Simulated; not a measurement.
## Single-point calculation of Ni2Si

- system: Ni2Si (P1, 6 atoms in the cell)
- method: DFT PBEsol, scalar-relativistic, plane waves, PAW, no spin polarisation

The structure derives from an entry of the Crystallography Open Database. It belongs to a series of runs on one base structure; here: all atoms moved at random, sigma 0.05 A a component. Figures and captions count atoms from 1; the log counts them from 0 in places.

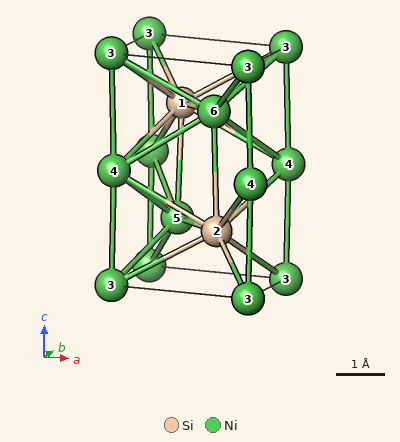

*The structure (ball-and-stick view of the cell of the calculation, seen slightly off an axis; atoms are numbered from 1 in the order of the input). An atom can appear more than once, as a periodic image.*

## Key numbers

```csv
quantity,value
outcome,converged
space group (tolerance 0.01 Å),P1 (1)
electrons treated,80
free energy,−24466.1409 eV
Fermi energy,17.654 eV
gap on the k-point mesh,none (metallic)
pressure,1.93 GPa
largest force (length of the vector),2.328 eV/Å
hardware,"2 threads of Intel Xeon (Granite Rapids), 32 GiB of memory available, shared host"
wall time,37 s (CPU time 72 s)
peak memory,1.4 GiB
```

The run has no spin polarisation, so a magnetic state may lie lower.

## The input
```yaml
crystal:
  lattice:
    - [3.868463625, 0.0, 0.0]
    - [-1.9342318125, 3.3501877729, 0.0]
    - [0.0, 0.0, 4.9169852513]
  atoms:
    - { symbol: Si, position: [0.3296199285, 0.6817699529, 0.7481819084] }
    - { symbol: Si, position: [0.6801279629, 0.3348273244, 0.2433925125] }
    - { symbol: Ni, position: [0.0030513888, 0.0003772207, 0.0003228334] }
    - { symbol: Ni, position: [0.0171008769, 0.0162740458, 0.4936846993] }
    - { symbol: Ni, position: [0.312017941, 0.6257801606, 0.2563496968] }
    - { symbol: Ni, position: [0.6580819019, 0.3409712956, 0.7580683496] }
basis:
  ecutwfc: 420
kpoints:
  mp_grid: { grid: [12, 12, 8] }
hamiltonian:
  xc: pbesol
scf:
  occupations: { method: gaussian, width: 0.15 }
output:
  forces: true
  stress: true
  eigenvalues: true
```

Command:
```bash
dft run input.yaml --threads 2 --pin off --max-ram 5120MiB --backend cpu --events-out ev --progress --plain --runs-dir out
```

## Log
```
Engine: dft, x86_64-unknown-linux-gnu
Pseudopotentials: kind: paw
Pseudopotential: Si, paw, valence charge 4, recommended cutoff 420 eV (normal), Si.paw
Pseudopotential: Ni, paw, valence charge 18, recommended cutoff 420 eV (normal), Ni.paw
Functional definition: PBEsol
  exchange = pbesol_x
  correlation = pbesol_c
Crystal: 6 atoms, lattice volume = 63.725 Å³
Basis set: ecut = 420 eV, 1253 PW (Γ), exchange–correlation on 54×54×72 points (8 copies of the dense FFT grid, shifted against one another)
Bands: 48, of which v1, the nominal top of the filled ones, is band 40 counted from 1 (39 counted from 0)
Symmetry: 1 space group operations
Space group: P1 (ITA 1), of the structure as read, at distance tolerance 4.0e-5 Å
k-points: 580 of 1152 (time reversal used)
Non-local potential: Si, projectors of the file, l = 0: 2, l = 1: 2, l = 2: 2
Non-local potential: Ni, projectors of the file, l = 0: 3, l = 1: 2, l = 2: 3, l = 3: 1
PAW form: soft (Blöchl's): semilocal exchange-correlation on the pseudo side does not see the compensation charge
PAW frozen core: Si, regenerated for the run's functional, and the local potential with it (the file was generated under x = pbe(κ = 0.804, μ = 0.2195149727645171), c = pbe(β = 0.06672455060314922))
PAW frozen core: Ni, regenerated for the run's functional, and the local potential with it (the file was generated under x = pbe(κ = 0.804, μ = 0.2195149727645171), c = pbe(β = 0.06672455060314922))
PAW one-centre angular grid: Si, 110 points (default); XC on 64 Gauss nodes
PAW one-centre angular grid: Ni, 590 points (default); XC on 64 Gauss nodes
Initial density: superposition of atomic densities (neutral atoms: chi_scale 0, normalization atom), corrected by the library's trained network
Initial wavefunctions: pseudopotential atomic-orbital guess
Functional: x = pbesol(κ = 0.804, μ = 0.12345679012345678), c = pbesol(β = 0.046)
SCF iter   1: F=—  HF=-24466.165916 eV  |F-HF|=—  |Δ(HF+E_count)|=         —  Δρ=2.07e-2  dr2=1.41e-1  ethr=1.77e-3  ⟨swp⟩=5.8  Hψ=101765  notcnv=0  defer=2
preconditioner: auto → Kerker (q_TF=auto, 2.834 Å⁻¹)  [metal: Δε(μ)=0.004 eV  Ē_g=7.377 eV  σ=0.150 eV  W_gap=0.01  n_scr=22 (ndim 8)  ℏωp=32.2 eV  f_vac=0.000  D(μ)=3.50/eV (n_scr^D=22)]
SCF iter   2: F=—  HF=-24466.142434 eV  |F-HF|=—  |Δ(HF+E_count)|=   2.35e-2  Δρ=4.66e-3  dr2=7.49e-3  ethr=1.77e-4  ⟨swp⟩=2.5  Hψ=52711  notcnv=0  defer=1165
SCF iter   3: F=—  HF=-24466.141188 eV  |F-HF|=—  |Δ(HF+E_count)|=   1.25e-3  Δρ=1.61e-3  dr2=1.07e-3  ethr=9.37e-6  ⟨swp⟩=1.5  Hψ=28466  notcnv=0  defer=1165
SCF iter   4: F=—  HF=-24466.140889 eV  |F-HF|=—  |Δ(HF+E_count)|=   2.98e-4  Δρ=4.08e-4  dr2=9.38e-5  ethr=1.34e-6  ⟨swp⟩=2.0  Hψ=38429  notcnv=0  defer=1165
SCF iter   5: F=—  HF=-24466.140877 eV  |F-HF|=—  |Δ(HF+E_count)|=   1.19e-5  Δρ=1.40e-4  dr2=1.20e-5  ethr=1.17e-7  ⟨swp⟩=2.0  Hψ=32901  notcnv=0  defer=1165
SCF iter   6: F=—  HF=-24466.140875 eV  |F-HF|=—  |Δ(HF+E_count)|=   2.15e-6  Δρ=3.95e-5  dr2=6.15e-7  ethr=1.50e-8  ⟨swp⟩=2.0  Hψ=40135  notcnv=0  defer=1165
SCF iter   7: F=-24466.140875 eV  HF=-24466.140875 eV  |F-HF|=7.05e-8  |Δ(HF+E_count)|=   9.91e-8  Δρ=1.37e-5  dr2=7.44e-8  ethr=1.25e-10  ⟨swp⟩=9.2  Hψ=137064  notcnv=0
SCF 1 converged in 7 iterations: F = -24466.140875 eV  dr2 = 7.44e-8
  greatest PAW one-centre occupation: 1.001 electrons in one spin orbital (limit 2), on the Ni atom at site 4 (counted from 0), in its partial waves of l = 1
```

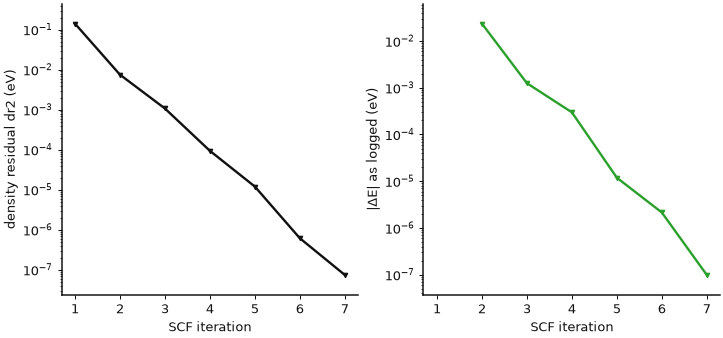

*Convergence of the self-consistent field: density residual dr2 and size of the energy change against the SCF iteration.*

The residual falls at every step.

```
SCF converged after 7 iterations
Free energy (F): -24466.140875 eV
Harris-Foulkes:  -24466.140875 eV  (|F-HF|=7.05e-8)
Internal energy: -24466.102510 eV  (E = F + TS)
E sigma→0 (E₀):  -24466.121693 eV
Entropy (-TS):   -0.038365 eV (-6.394 meV/atom)
Fermi energy:    17.653815 eV
--- Per-component energies (eV) ---
  E_band       = -1107.685542
  E_kinetic    = 1233.831433
  E_local      = -15816.160448  (includes V_loc(G=0)·N_el)
  E_nonlocal   = 2601.865162
  E_hartree    = 6763.864115
  E_xc         = -455.582022
  E_vxc        = -542.046925  (∫ρ·V_xc dr)
  E_paw        = -7385.061847  (= ΣΔE_a)
  E_vpaw       = -2112.904892  (= ΣTr[D̂ρ^β])
  E_aug_tail   = 0.002098  (compensation charges beyond the density's cutoff)
  E_ewald      = -11409.713279
  E_core_change = 0.852277  (= ΣΔE_core)
  E_smearing   = -0.038365  (= −TS)
  E_closure    = -0.000000  (closes the sum)
  Σ components = -24466.140875   (vs F -24466.140875, Δ=0.00e0)
--- Forces (eV/Å), atoms counted from 1 ---
  atom   1  Si     0.14928265    -0.28619068    -0.00782145
  atom   2  Si    -0.82455642    -1.10478695     0.14996680
  atom   3  Ni    -0.20066318    -0.31282250    -0.17662417
  atom   4  Ni    -0.23948822    -0.80151899     0.63614924
  atom   5  Ni     0.81727473     2.16250210    -0.27133016
  atom   6  Ni     0.29813237     0.34278792    -0.33033012
  max |Σ_I F_I| component: 2.91e-5 eV/Å
--- Stress (GPa, compression-positive) ---
        1.888873       2.121047       0.182315
        2.121047       3.012033      -0.319581
        0.182315      -0.319581       0.900836
  P = ⅓ Tr σ = 1.9339 GPa (19.339 kbar)
--- Band table (eV; the first three rows and the last of 580) ---
  k-point 0: bands = ["-85.6361", "-85.6313", "-85.3952", "-85.3659", "-46.3079", "-46.2588", "-46.2343", "-46.2108", "-46.1158", "-46.1091", "-46.0350", "-45.9496", "-45.9234", "-45.9212", "-45.8963", "-45.8813", "4.8034", "9.3217", "11.0121", "12.3763", "12.4177", "13.4845", "13.6081", "13.6799", "13.7167", "13.8174", "14.2539", "14.3339", "15.4258", "15.6361", "15.7149", "16.1595", "16.2124", "16.2489", "16.2990", "16.4139", "16.9316", "17.0521", "17.7870", "20.0175", "20.3190", "20.4759", "20.5418", "20.6478", "21.0311", "21.8737", "22.1760", "23.3216"]
  k-point 1: bands = ["-85.6360", "-85.6313", "-85.3950", "-85.3661", "-46.3079", "-46.2587", "-46.2342", "-46.2107", "-46.1159", "-46.1092", "-46.0300", "-45.9497", "-45.9241", "-45.9211", "-45.8980", "-45.8839", "4.8994", "8.8307", "11.4347", "12.3977", "12.4382", "13.3303", "13.4546", "13.6622", "13.8671", "13.9630", "14.2541", "14.3283", "15.4893", "15.6659", "15.7030", "16.1656", "16.2145", "16.2477", "16.2929", "16.4494", "16.8902", "16.9949", "17.9324", "20.0868", "20.3551", "20.5113", "20.5901", "20.6762", "20.8927", "21.7697", "22.0582", "23.4876"]
  k-point 2: bands = ["-85.6360", "-85.6314", "-85.3945", "-85.3666", "-46.3079", "-46.2586", "-46.2342", "-46.2106", "-46.1160", "-46.1097", "-46.0161", "-45.9501", "-45.9276", "-45.9208", "-45.9044", "-45.8878", "5.1850", "7.9526", "12.1244", "12.4615", "12.5016", "13.1029", "13.2080", "13.6742", "14.0448", "14.1156", "14.2586", "14.3154", "15.5970", "15.6767", "15.8369", "16.1530", "16.2187", "16.2439", "16.2802", "16.4290", "16.7720", "16.8353", "18.4910", "20.2298", "20.3852", "20.5437", "20.6989", "20.7548", "20.9468", "21.5274", "21.7834", "23.6123"]
  k-point 579: bands = ["-85.6356", "-85.6311", "-85.3940", "-85.3677", "-46.3100", "-46.2596", "-46.2357", "-46.2106", "-46.1205", "-46.1132", "-45.9809", "-45.9550", "-45.9424", "-45.9188", "-45.9119", "-45.8882", "8.3340", "8.4018", "10.1879", "10.2603", "13.0911", "13.0983", "13.5523", "13.7000", "14.3141", "14.4213", "14.4359", "14.5286", "15.1510", "15.1676", "15.3178", "15.3907", "15.7667", "15.7955", "15.9026", "15.9503", "16.3365", "16.3718", "16.6958", "16.7159", "18.5975", "18.6554", "20.5052", "20.5783", "23.2628", "23.3118", "24.2315", "24.2553"]
```

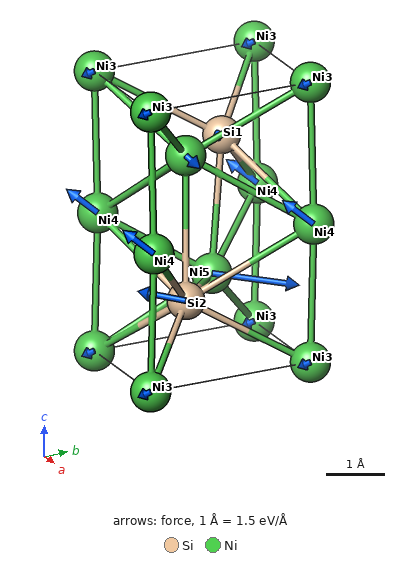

*Forces on the atoms as blue arrows (ball-and-stick view of the cell of the calculation, seen slightly off an axis; atoms are numbered from 1 in the order of the input).*

The largest act on Ni5 (2.33 eV/Å); Si2 (1.39 eV/Å); Ni4 (1.05 eV/Å). The geometry is not a stationary point of this energy.

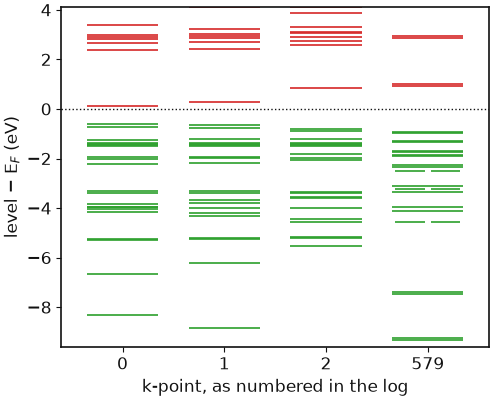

*Kohn–Sham levels near the Fermi level (dotted) at the few k-points that the log prints; levels within 0.02 eV of each other stand side by side.*

The system is metallic on the full mesh.
